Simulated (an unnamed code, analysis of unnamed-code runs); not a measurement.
## The antisite W_Na in Na2WO4 (Fd-3m) at charge +3

Wanted: the geometry of W_Na at charge +3 in Na2WO4 (Fd-3m), and the states that it brings. We take a cell of 56 host atoms with 1 Na taken out and 1 W put in.

Program: the unnamed code. Level of theory: plane-wave PAW DFT, PBEsol; relaxation and single points of a defect supercell at fixed charge in a uniform background. Results are calculated unless marked as measured.

### Step 1. Set-up

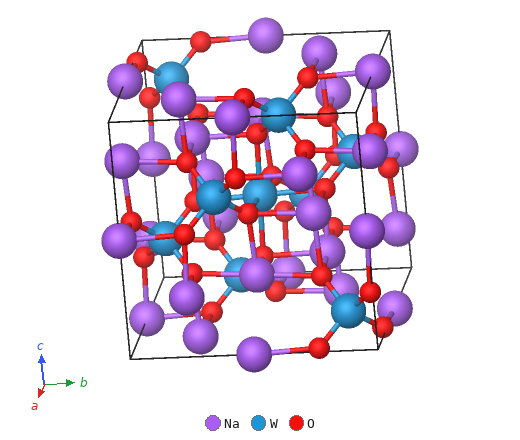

The starting structure, seen slightly off an axis (sodium purple, tungsten blue, oxygen red). Some periodic images of atoms are drawn too.

The cell holds 56 atoms: 15 Na, 9 W and 32 O. Cell: a = 9.109 Å, b = 9.109 Å, c = 9.109 Å, α = 90.0°, β = 90.0°, γ = 90.0°. It derives from Na2WO4 (space group Fd-3m). Nearest the centre at fractional (0.875, 0.375, 0.625): W11 at 0.00 Å, O55 at 2.39 Å, O28 at 2.39 Å, O29 at 2.39 Å, O47 at 2.39 Å, O43 at 2.39 Å, O39 at 2.39 Å, Na3 at 3.22 Å. The cell carries charge +3.

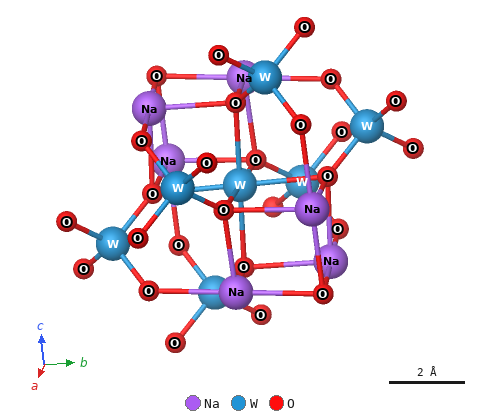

The atoms within 5 Å of the centre.

Screening for the image-charge correction: ε∞ = 2.86, ε0 = 6.10, from a response run on this crystal (DFPT, PBEsol) at that run's own cell.

The cell's shortest repeat is 9.1 Å.

Spin is on, and the cell's moment is fixed at 2 μB.

### Step 2. Relaxation, PBEsol

Each atom starts 0.05 Å or so off its site in a random direction: a symmetric start keeps its symmetry, and would miss off-centre moves and Jahn–Teller distortions. Forces are taken at the zone centre alone. The cell holds 3 electrons fewer than the neutral one, with a uniform background that keeps it neutral on the whole. The moment is locked at 2 μB to get this spin state; other moments, where tried, are runs of their own.

qp3_M2.relax_smeared/input.yaml

```yaml
crystal:
  lattice:
    - [9.10882359, 0.0, 0.0]
    - [0.0, 9.10882359, 0.0]
    - [0.0, 0.0, 9.10882359]
  atoms:
    - { symbol: Na, position: [0.125, 0.375, 0.375] }
    - { symbol: Na, position: [0.125, 0.875, 0.875] }
    - { symbol: Na, position: [0.625, 0.375, 0.875] }
    - { symbol: Na, position: [0.625, 0.875, 0.375] }
    - { symbol: Na, position: [0.375, 0.125, 0.375] }
    - { symbol: Na, position: [0.375, 0.625, 0.875] }
    - { symbol: Na, position: [0.875, 0.125, 0.875] }
    - { symbol: Na, position: [0.875, 0.625, 0.375] }
    - { symbol: Na, position: [0.375, 0.375, 0.125] }
    - { symbol: Na, position: [0.375, 0.875, 0.625] }
    - { symbol: W, position: [0.875, 0.375, 0.625] }
    - { symbol: Na, position: [0.875, 0.875, 0.125] }
    - { symbol: Na, position: [0.125, 0.125, 0.125] }
    - { symbol: Na, position: [0.125, 0.625, 0.625] }
    - { symbol: Na, position: [0.625, 0.125, 0.625] }
    - { symbol: Na, position: [0.625, 0.625, 0.125] }
    - { symbol: W, position: [0.25, 0.25, 0.75] }
    - { symbol: W, position: [0.25, 0.75, 0.25] }
    - { symbol: W, position: [0.75, 0.25, 0.25] }
    - { symbol: W, position: [0.75, 0.75, 0.75] }
    - { symbol: W, position: [0.0, 0.0, 0.5] }
    - { symbol: W, position: [0.0, 0.5, 0.0] }
    - { symbol: W, position: [0.5, 0.0, 0.0] }
    - { symbol: W, position: [0.5, 0.5, 0.5] }
    - { symbol: O, position: [0.36327612, 0.13672388, 0.63672388] }
    - { symbol: O, position: [0.36327612, 0.63672388, 0.13672388] }
    - { symbol: O, position: [0.86327612, 0.13672388, 0.13672388] }
    - { symbol: O, position: [0.86327612, 0.63672388, 0.63672388] }
    - { symbol: O, position: [0.13672388, 0.36327612, 0.63672388] }
    - { symbol: O, position: [0.13672388, 0.86327612, 0.13672388] }
    - { symbol: O, position: [0.63672388, 0.36327612, 0.13672388] }
    - { symbol: O, position: [0.63672388, 0.86327612, 0.63672388] }
    - { symbol: O, position: [0.13672388, 0.13672388, 0.86327612] }
    - { symbol: O, position: [0.13672388, 0.63672388, 0.36327612] }
    - { symbol: O, position: [0.63672388, 0.13672388, 0.36327612] }
    - { symbol: O, position: [0.63672388, 0.63672388, 0.86327612] }
    - { symbol: O, position: [0.36327612, 0.36327612, 0.86327612] }
    - { symbol: O, position: [0.36327612, 0.86327612, 0.36327612] }
    - { symbol: O, position: [0.86327612, 0.36327612, 0.36327612] }
    - { symbol: O, position: [0.86327612, 0.86327612, 0.86327612] }
    - { symbol: O, position: [0.38672388, 0.11327612, 0.11327612] }
    - { symbol: O, position: [0.38672388, 0.61327612, 0.61327612] }
    - { symbol: O, position: [0.88672388, 0.11327612, 0.61327612] }
    - { symbol: O, position: [0.88672388, 0.61327612, 0.11327612] }
    - { symbol: O, position: [0.11327612, 0.38672388, 0.11327612] }
    - { symbol: O, position: [0.11327612, 0.88672388, 0.61327612] }
    - { symbol: O, position: [0.61327612, 0.38672388, 0.61327612] }
    - { symbol: O, position: [0.61327612, 0.88672388, 0.11327612] }
    - { symbol: O, position: [0.11327612, 0.11327612, 0.38672388] }
    - { symbol: O, position: [0.11327612, 0.61327612, 0.88672388] }
    - { symbol: O, position: [0.61327612, 0.11327612, 0.88672388] }
    - { symbol: O, position: [0.61327612, 0.61327612, 0.38672388] }
    - { symbol: O, position: [0.38672388, 0.38672388, 0.38672388] }
    - { symbol: O, position: [0.38672388, 0.88672388, 0.88672388] }
    - { symbol: O, position: [0.88672388, 0.38672388, 0.88672388] }
    - { symbol: O, position: [0.88672388, 0.88672388, 0.38672388] }
  host:
    repeats: [1, 1, 1]
    atoms:
      - { symbol: Na, position: [0.125, 0.375, 0.375] }
      - { symbol: Na, position: [0.125, 0.875, 0.875] }
      # ... 54 more atoms of the perfect host
total_charge: 3
basis:
  ecutwfc: 420
  xc_grid: 2
hamiltonian:
  xc: pbesol
  pseudopotentials: { kind: paw, paw: { folder: soft_1 }, xc_functional: pbe }
kpoints:
  mp_grid: { grid: [1, 1, 1] }
magnetization:
  spin_polarized: true
  initial_magnetization: 2
  spin_locking: { lock_magnetization: hard }
scf:
  occupations: { method: fermi_dirac, width: 0.01 }
  max_iter: 60
output:
  forces: true
  charged_corrections:
    epsilon: 2.86
    static_epsilon: 6.1
    defect_position: [0.875, 0.375, 0.625]
relax:
  f_tol: 0.01
  max_steps: 80
  random_displacement: { amplitude: 0.05, seed: 39 }
checkpoint:
  write: "../qp3_M2.relax_smeared.run"
  compress: false
  write_wavefunctions: true
  write_every: 100000
```

Command:

```
$ dft run input.yaml --threads 4 --pin off --max-ram 11304MiB --backend cpu --events-out ev --progress --plain --runs-dir out
```

Numbers of over 12 decimals in the logs are rounded to 6 here.

Log:

```text
[... repeated set-up lines and file paths are left out, and long positions are rounded to six places ...]
Engine: dft, aarch64-unknown-linux-gnu
Pseudopotentials: kind: paw
Pseudopotential: Na, paw, valence charge 9, recommended cutoff 420 eV (normal), soft_1/Na.paw
Pseudopotential: W, paw, valence charge 14, recommended cutoff 420 eV (normal), soft_1/W.paw
Pseudopotential: O, paw, valence charge 6, recommended cutoff 420 eV (normal), soft_1/O.paw
Functional definition: PBEsol
  exchange = pbesol_x
  correlation = pbesol_c
Crystal: 56 atoms, lattice volume = 755.765 Å³
Basis set: ecut = 420 eV, 14771 PW (Γ), exchange–correlation on 128×128×128 points (8 copies of the dense FFT grid, shifted against one another)
Bands: 282, of which v1, the nominal top of the filled ones, is band 225 counted from 1 (224 counted from 0)
Symmetry: 1 space group operations
k-points: 1
Non-local potential: Na, projectors of the file, l = 0: 3, l = 1: 2, l = 2: 1
Non-local potential: W, projectors of the file, l = 0: 3, l = 1: 2, l = 2: 2, l = 3: 1
Non-local potential: O, projectors of the file, l = 0: 2, l = 1: 2, l = 2: 1
PAW form: soft (Blöchl's): semilocal exchange-correlation on the pseudo side does not see the compensation charge
PAW frozen core: Na, regenerated for the run's functional, and the local potential with it (the file was generated under x = pbe(κ = 0.804, μ = 0.219515), c = pbe(β = 0.066725))
PAW frozen core: W, regenerated for the run's functional, and the local potential with it (the file was generated under x = pbe(κ = 0.804, μ = 0.219515), c = pbe(β = 0.066725))
PAW frozen core: O, regenerated for the run's functional, and the local potential with it (the file was generated under x = pbe(κ = 0.804, μ = 0.219515), c = pbe(β = 0.066725))
PAW one-centre angular grid: Na, 110 points (default); XC on 64 Gauss nodes
PAW one-centre angular grid: W, 590 points (default); XC on 64 Gauss nodes
PAW one-centre angular grid: O, 110 points (default); XC on 64 Gauss nodes
Initial density: superposition of atomic densities (chi_scale 0.1, normalization cell, long waves kept (reshape's long-wave potential 0.36 eV rms))
Starting moments: Σ|m| = 2 μB on 56 of 56 sites
Initial wavefunctions: pseudopotential atomic-orbital guess
Functional: x = pbesol(κ = 0.804, μ = 0.123457), c = pbesol(β = 0.046)
SCF iter   1: F=—  HF=-132424.757760 eV  |F-HF|=—  |Δ(HF+E_count)|=         —  Δρ=5.22e-2 (↑5.11e-2 ↓5.22e-2)  dr2=1.13e2  dr2_m=3.77e-1  M=2.000 μB ∫|m|=2.054 μB  β_m=0.30  ethr=3.10e-3  ⟨swp⟩=6.0  Hψ=1792  notcnv=0  defer=46
preconditioner: auto → Kerker (q_TF=auto, 2.502 Å⁻¹)  [metal: Δε(μ)=0.002 eV  Ē_g=11.677 eV  σ=0.010 eV  W_gap=0.06  n_scr=202 (ndim 8)  ℏωp=21.7 eV  f_vac=0.000  D(μ)=49.82/eV (n_scr^D=514)]
spin=Collinear: Kerker preconditioning applied to the charge; magnetization (m = ρ↑ − ρ↓) channel mixes plain (no charge-response kernel on spin).
SCF iter   2: F=—  HF=-132443.083115 eV  |F-HF|=—  |Δ(HF+E_count)|=    1.83e1  Δρ=3.75e-2 (↑3.62e-2 ↓3.75e-2)  dr2=7.82e1  dr2_m=2.63e-1  M=2.000 μB ∫|m|=2.045 μB  β_m=0.65  ethr=3.10e-3  ⟨swp⟩=2.0  Hψ=1012  notcnv=0  defer=100
SCF iter   3: F=—  HF=-132459.574697 eV  |F-HF|=—  |Δ(HF+E_count)|=    1.65e1  Δρ=1.28e-2 (↑1.25e-2 ↓1.28e-2)  dr2=2.05e1  dr2_m=2.31e-2  M=2.000 μB ∫|m|=2.079 μB  β_m=0.81  ethr=3.10e-3  ⟨swp⟩=3.0  Hψ=1023  notcnv=0  defer=100
SCF iter   4: F=—  HF=-132454.084156 eV  |F-HF|=—  |Δ(HF+E_count)|=    5.49e0  Δρ=6.79e-3 (↑6.79e-3 ↓6.33e-3)  dr2=4.27e0  dr2_m=3.65e-3  M=2.000 μB ∫|m|=2.272 μB  β_m=0.90  ethr=3.10e-3  ⟨swp⟩=2.5  Hψ=815  notcnv=0  defer=104
SCF iter   5: F=—  HF=-132455.114384 eV  |F-HF|=—  |Δ(HF+E_count)|=    1.03e0  Δρ=3.88e-3 (↑3.88e-3 ↓3.60e-3)  dr2=1.38e0  dr2_m=1.38e-3  M=2.000 μB ∫|m|=2.446 μB  β_m=0.95  ethr=9.49e-4  ⟨swp⟩=2.0  Hψ=811  notcnv=0  defer=104
SCF iter   6: F=—  HF=-132454.789622 eV  |F-HF|=—  |Δ(HF+E_count)|=   3.25e-1  Δρ=3.02e-3 (↑2.89e-3 ↓3.02e-3)  dr2=4.52e-1  dr2_m=5.23e-3  M=2.000 μB ∫|m|=2.767 μB  β_m=0.98  ethr=3.06e-4  ⟨swp⟩=3.0  Hψ=1026  notcnv=0  defer=104
SCF iter   7: F=—  HF=-132454.916275 eV  |F-HF|=—  |Δ(HF+E_count)|=         —  Δρ=2.59e-3 (↑2.59e-3 ↓1.13e-3)  dr2=9.86e-2  dr2_m=1.37e-2  M=2.000 μB ∫|m|=3.137 μB  β_m=0.98  ethr=1.00e-4  ⟨swp⟩=3.0  Hψ=859  notcnv=0  defer=104
SCF iter   8: F=—  HF=-132454.928199 eV  |F-HF|=—  |Δ(HF+E_count)|=   1.19e-2  Δρ=8.60e-4 (↑8.60e-4 ↓6.41e-4)  dr2=3.07e-2  dr2_m=1.03e-3  M=2.000 μB ∫|m|=3.222 μB  β_m=0.99  ethr=2.19e-5  ⟨swp⟩=2.5  Hψ=875  notcnv=0  defer=104
SCF iter   9: F=—  HF=-132454.931205 eV  |F-HF|=—  |Δ(HF+E_count)|=   3.01e-3  Δρ=1.01e-3 (↑1.01e-3 ↓3.48e-4)  dr2=2.00e-2  dr2_m=2.46e-3  M=2.000 μB ∫|m|=3.128 μB  β_m=0.99  ethr=6.83e-6  ⟨swp⟩=2.5  Hψ=1020  notcnv=0  defer=104
SCF iter  10: F=—  HF=-132454.932468 eV  |F-HF|=—  |Δ(HF+E_count)|=   1.26e-3  Δρ=3.81e-4 (↑3.81e-4 ↓1.77e-4)  dr2=1.08e-2  dr2_m=2.21e-4  M=2.000 μB ∫|m|=3.115 μB  β_m=1.00  ethr=4.44e-6  ⟨swp⟩=2.0  Hψ=871  notcnv=0  defer=104
SCF iter  11: F=—  HF=-132454.931330 eV  |F-HF|=—  |Δ(HF+E_count)|=   1.14e-3  Δρ=4.72e-4 (↑4.72e-4 ↓1.61e-4)  dr2=3.25e-3  dr2_m=3.37e-4  M=2.000 μB ∫|m|=3.187 μB  β_m=0.93  ethr=2.39e-6  ⟨swp⟩=2.0  Hψ=724  notcnv=0  defer=104
SCF iter  12: F=—  HF=-132454.931600 eV  |F-HF|=—  |Δ(HF+E_count)|=   2.69e-4  Δρ=1.57e-4 (↑1.57e-4 ↓6.87e-5)  dr2=6.78e-4  dr2_m=3.80e-5  M=2.000 μB ∫|m|=3.188 μB  β_m=0.97  ethr=7.23e-7  ⟨swp⟩=2.0  Hψ=874  notcnv=0  defer=104
SCF iter  13: F=—  HF=-132454.931557 eV  |F-HF|=—  |Δ(HF+E_count)|=   4.24e-5  Δρ=9.90e-5 (↑9.90e-5 ↓3.67e-5)  dr2=2.08e-4  dr2_m=2.03e-5  M=2.000 μB ∫|m|=3.175 μB  β_m=0.98  ethr=1.51e-7  ⟨swp⟩=2.0  Hψ=967  notcnv=0  defer=104
SCF iter  14: F=—  HF=-132454.931566 eV  |F-HF|=—  |Δ(HF+E_count)|=   8.37e-6  Δρ=4.47e-5 (↑4.47e-5 ↓2.57e-5)  dr2=7.90e-5  dr2_m=3.02e-6  M=2.000 μB ∫|m|=3.177 μB  β_m=0.99  ethr=4.62e-8  ⟨swp⟩=2.5  Hψ=1015  notcnv=0  defer=104
SCF iter  15: F=—  HF=-132454.931557 eV  |F-HF|=—  |Δ(HF+E_count)|=   8.34e-6  Δρ=3.64e-5 (↑3.64e-5 ↓1.98e-5)  dr2=2.38e-5  dr2_m=3.17e-6  M=2.000 μB ∫|m|=3.181 μB  β_m=1.00  ethr=1.76e-8  ⟨swp⟩=2.0  Hψ=989  notcnv=0  defer=104
SCF iter  16: F=—  HF=-132454.931558 eV  |F-HF|=—  |Δ(HF+E_count)|=   8.26e-7  Δρ=2.67e-5 (↑2.67e-5 ↓1.02e-5)  dr2=1.79e-5  dr2_m=1.43e-6  M=2.000 μB ∫|m|=3.181 μB  β_m=1.00  ethr=5.30e-9  ⟨swp⟩=2.0  Hψ=784  notcnv=0  defer=104
SCF iter  17: F=—  HF=-132454.931556 eV  |F-HF|=—  |Δ(HF+E_count)|=   2.34e-6  Δρ=1.76e-5 (↑1.76e-5 ↓6.19e-6)  dr2=6.32e-6  dr2_m=6.37e-7  M=2.000 μB ∫|m|=3.180 μB  β_m=1.00  ethr=3.99e-9  ⟨swp⟩=2.0  Hψ=727  notcnv=0  defer=104
[...]
relax step   9: F+E_penalty+E_count = -132461.75616948 eV  Δ(F+E_penalty+E_count) = -4.887e-4 eV  max|allowed force component| = 2.289e-2 eV/Å  Δτ_max = 0.0050 Å  (12 SCF iters, accepted)
relax step  10: F+E_penalty+E_count = -132461.73391107 eV  Δ(F+E_penalty+E_count) = +2.226e-2 eV  max|allowed force component| = 2.048e-1 eV/Å  Δτ_max = 0.0565 Å  (9 SCF iters, dr2 threshold 3.56e-7 eV, rejected (line search))
relax step  11: F+E_penalty+E_count = -132461.75673238 eV  Δ(F+E_penalty+E_count) = -5.629e-4 eV  max|allowed force component| = 2.864e-2 eV/Å  Δτ_max = 0.0044 Å  (11 SCF iters, accepted)
relax step  12: F+E_penalty+E_count = -132461.75750783 eV  Δ(F+E_penalty+E_count) = -7.754e-4 eV  max|allowed force component| = 3.655e-2 eV/Å  Δτ_max = 0.0049 Å  (9 SCF iters, dr2 threshold 8.20e-7 eV, accepted)
relax step  13: F+E_penalty+E_count = -132461.75836352 eV  Δ(F+E_penalty+E_count) = -8.557e-4 eV  max|allowed force component| = 3.216e-2 eV/Å  Δτ_max = 0.0049 Å  (8 SCF iters, dr2 threshold 1.34e-6 eV, accepted)
relax step  14: F+E_penalty+E_count = -132461.73279276 eV  Δ(F+E_penalty+E_count) = +2.557e-2 eV  max|allowed force component| = 2.582e-1 eV/Å  Δτ_max = 0.0432 Å  (8 SCF iters, dr2 threshold 8.01e-7 eV, rejected (line search))
relax step  15: F+E_penalty+E_count = -132461.75948214 eV  Δ(F+E_penalty+E_count) = -1.119e-3 eV  max|allowed force component| = 3.626e-2 eV/Å  Δτ_max = 0.0053 Å  (10 SCF iters, accepted)
relax step  16: F+E_penalty+E_count = -132461.75928112 eV  Δ(F+E_penalty+E_count) = +2.010e-4 eV  max|allowed force component| = 7.922e-2 eV/Å  Δτ_max = 0.0135 Å  (8 SCF iters, dr2 threshold 1.02e-6 eV, rejected (line search))
relax step  17: F+E_penalty+E_count = -132461.76029042 eV  Δ(F+E_penalty+E_count) = -8.083e-4 eV  max|allowed force component| = 2.290e-2 eV/Å  Δτ_max = 0.0067 Å  (8 SCF iters, accepted)
relax step  18: F+E_penalty+E_count = -132461.76033266 eV  Δ(F+E_penalty+E_count) = -4.224e-5 eV  max|allowed force component| = 2.305e-2 eV/Å  Δτ_max = 0.0040 Å  (7 SCF iters, dr2 threshold 2.09e-7 eV, accepted)
relax step  19: F+E_penalty+E_count = -132461.76044529 eV  Δ(F+E_penalty+E_count) = -1.126e-4 eV  max|allowed force component| = 6.687e-3 eV/Å  Δτ_max = 0.0022 Å  (6 SCF iters, dr2 threshold 2.12e-7 eV, accepted)
iter 1 solved again at ethr=1.09e-12 eV; its pass at ethr=3.10e-3 eV (dr2=4.89e-9 eV) is discarded
SCF iter   1: F=—  HF=-132461.760445 eV  |F-HF|=—  |Δ(HF+E_count)|=         —  Δρ=5.27e-7 (↑5.27e-7 ↓4.40e-7)  dr2=5.22e-9  dr2_m=1.46e-10  M=2.000 μB ∫|m|=2.137 μB  β_m=0.65  ethr=1.09e-12  ⟨swp⟩=2.0  Hψ=1956  notcnv=0  defer=101
SCF iter   2: F=-132461.760445 eV  HF=-132461.760445 eV  |F-HF|=4.89e-9  |Δ(HF+E_count)|=   4.92e-9  Δρ=3.86e-7 (↑3.86e-7 ↓3.12e-7)  dr2=5.99e-9  dr2_m=8.61e-11  M=2.000 μB ∫|m|=2.137 μB  ethr=1.09e-12  ⟨swp⟩=1.0  Hψ=1431  notcnv=0
SCF 20 converged in 2 iterations: F = -132461.760445 eV  dr2 = 5.99e-9
relax step  20: F+E_penalty+E_count = -132461.76044531 eV  Δ(F+E_penalty+E_count) = -1.595e-8 eV  max|allowed force component| = 6.672e-3 eV/Å  Δτ_max = 0.0000 Å  (2 SCF iters, accepted)
NSCF: frozen V_eff on 1 k-points
the band table was solved once a step of the walk had ended and its energy, with any forces and stress, was formed, with the checks that follow a solve (2052 applications of the Hamiltonian). They found nothing against the state; [...]
SCF converged after 2 iterations
Magnetization: 2.0000 μB (226.0000 up, 224.0000 down)
Absolute magnetization: 2.1465 μB (∫|ρ↑−ρ↓|, with the PAW one-centre terms)
Spin contamination: 0.0061 ħ² per cell (⟨S²⟩ above its minimum at these occupations)
Per-site moments (μB) at R_I (Å): [(0.000163854, 0.952135), (0.000122121, 0.968721), (0.000163957, 0.952142), [... 53 left out ...]
Free energy (F): -132461.760445 eV
Harris-Foulkes:  -132461.760445 eV  (|F-HF|=4.89e-9)
Internal energy: -132461.758596 eV  (E = F + TS)
E sigma→0 (E₀):  -132461.759521 eV
Entropy (-TS):   -0.001849 eV (-0.033 meV/atom)
Fermi energy:    7.457666 (↑ 7.457666, ↓ 6.411826) eV
--- Per-component energies (eV) ---
  E_band       = -5855.871377
  E_kinetic    = 10784.230154
  E_local      = -42053.578092  (includes V_loc(G=0)·N_el)
  E_nonlocal   = 5664.643994
  E_hartree    = 14842.508933
  E_xc         = -5152.979452
  E_vxc        = -5622.605550  (∫ρ·V_xc dr)
  E_paw        = -85324.088427  (= ΣΔE_a)
  E_vpaw       = -4313.607368  (= ΣTr[D̂ρ^β])
  E_aug_tail   = 0.026375  (compensation charges beyond the density's cutoff)
  E_ewald      = -31226.468422
  E_core_change = 3.946340  (= ΣΔE_core)
  E_smearing   = -0.001849  (= −TS)
  E_closure    = 0.000000  (closes the sum)
  E_deformation_potential = 43.408714  (in the stress; not in F)
  Σ components = -132461.760445   (vs F -132461.760445, Δ=0.00e0)
--- Forces (eV/Å), atoms counted from 1 ---
  atom   1  Na    -0.00013531     0.00046691     0.00094715
  atom   2  Na     0.00040274    -0.00020303     0.00033726
  atom   3  Na    -0.00021454    -0.00047801    -0.00090566
  [... 3 atoms left out ...]
  atom   7  Na    -0.00040608    -0.00067522    -0.00066259
  [... 3 atoms left out ...]
  atom  11  W      0.00037412    -0.00005432     0.00013947
  [... 2 atoms left out ...]
  atom  14  Na    -0.00024605    -0.00058744    -0.00002049
  [... 13 atoms left out ...]
  atom  28  O      0.00188400    -0.00124547    -0.00337519
  atom  29  O      0.00212327    -0.00339273     0.00352114
  [... 9 atoms left out ...]
  atom  39  O      0.00240094     0.00267122     0.00289655
  [... 3 atoms left out ...]
  atom  43  O     -0.00166584     0.00130264     0.00322256
  [... 3 atoms left out ...]
  atom  47  O     -0.00230613     0.00331802    -0.00338858
  [... 7 atoms left out ...]
  atom  55  O     -0.00206221    -0.00253046    -0.00273506
  [... 1 atom left out ...]
  max |Σ_I F_I| component: 5.17e-5 eV/Å
--- Charged-cell corrections in eV (Makov–Payne, q = +3.000 e, ε = 6.100) ---
  F (periodic)     = -132461.760445  (uncorrected; the corrections below are reported, never added to it)
  E_corr1          = +3.308850  (monopole, q²α_M/2εL)
  F Makov-Payne    = -132458.451595  (F + E_corr1; no measured alignment; for a localised charge, not one spread in a band: unchecked)
  no potential alignment in this run, which stands beside a crystal: run the host's input off dft write-host-input, and read the two finished runs by dft place-levels (neither reads a slab, a wire or a sheet, whose cell leaves a vacuum)
--- Band table (eV) ---
  k-point 0 ↑: bands = ["-68.5290", "-68.5285", "-68.5279", "-68.5253", [... 274 left out ...] "14.3930", "14.4496", "14.4880", "14.5789"]
  k-point 0 ↓: bands = ["-68.5140", "-68.5139", "-68.5106", "-68.5105", [... 274 left out ...] "14.4217", "14.4653", "14.5615", "14.6106"]
--- Relaxed structure (20 steps of the walk, 16 accepted, 0 SCFs on fresh bases) ---
  F+E_penalty+E_count = -132461.76044531 eV   max|allowed force component| = 6.672e-3 eV/Å
  atoms:
    - { symbol: Na, position: [0.133425, 0.382153, 0.364525] }
    - { symbol: Na, position: [0.131889, 0.875630, 0.881457] }
    - { symbol: Na, position: [0.618234, 0.367801, 0.884763] }
    [... 3 atoms left out ...]
    - { symbol: Na, position: [0.868614, 0.117478, 0.884695] }
    [... 3 atoms left out ...]
    - { symbol: W, position: [0.875819, 0.374977, 0.624642] }
    [... 2 atoms left out ...]
    - { symbol: Na, position: [0.136881, 0.636101, 0.617685] }
    [... 13 atoms left out ...]
    - { symbol: O, position: [0.868614, 0.596845, 0.635869] }
    - { symbol: O, position: [0.097635, 0.367903, 0.635603] }
    [... 9 atoms left out ...]
    - { symbol: O, position: [0.863871, 0.362896, 0.399474] }
    [... 3 atoms left out ...]
    - { symbol: O, position: [0.883025, 0.153109, 0.613417] }
    [... 3 atoms left out ...]
    - { symbol: O, position: [0.654007, 0.382055, 0.613679] }
    [... 7 atoms left out ...]
    - { symbol: O, position: [0.887770, 0.387060, 0.849812] }
    [... 1 atom left out ...]
```

The job ended after 4.9 min (4 threads of Arm Neoverse V1, shared host; peak memory 1.5 GiB; 19 min of CPU time).

(Continued in part 2 of 2.)

[Logs are printed without paths, hosts, clocks, repeated set-up lines and the standing remarks that a program may print on its own settings, such as how far it seeks lower states.]

[Hosts, paths, dates, database ids (printed as entryN), source tags and the programs' standing remarks are cut or masked in the printed files.]

[A defect's name tells the site on which it was built; relaxed atoms can leave that site.]

[For some hosts the program warned that the k-mesh of the response run may be too coarse for force constants and the static dielectric constant; such warnings are not shown here.]
